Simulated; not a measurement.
# Relaxation around Si on the N site in GaN

Si on the N site in GaN, a crystal with space group P6₃mc: neutral, in a supercell of 72 atoms whose total spin moment was set to 1 μB. The atoms were relaxed with r²SCAN.

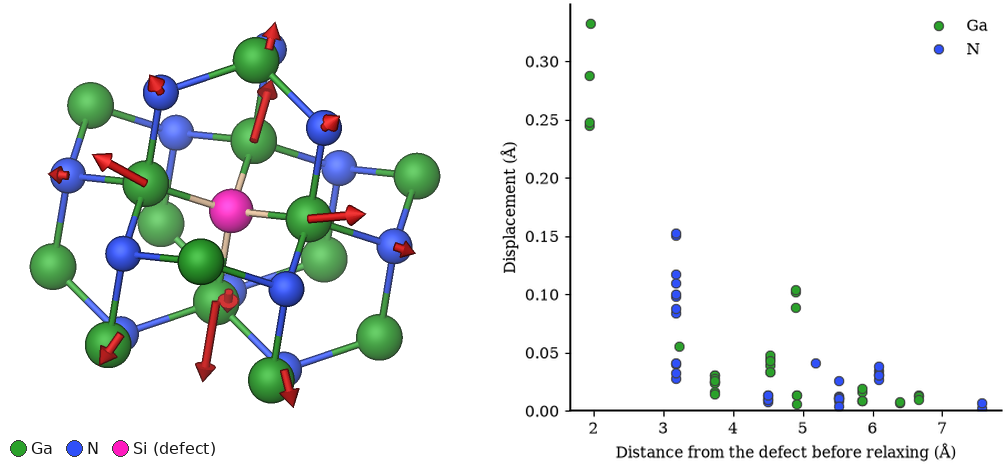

Left: the surroundings of the defect before relaxing, with arrows 5 times as long as the displacements. Right: how far each other atom moves.

The nearest neighbours of the Si atom are four Ga. Their distance from it grows from 1.95 to 2.22 Å on average. The largest displacement of another atom is 0.33 Å; beyond 4.8 Å, half the shortest distance between a defect and its periodic image, no atom moves by more than 0.11 Å.

Run time: 7.1 min on 4 threads of Intel Xeon 6975P-C (Granite Rapids), shared host (relaxation of atoms, r2SCAN, spin-polarised, Ga36SiN35, 72 atoms, k-mesh 1×1×1, cutoff 500 eV).
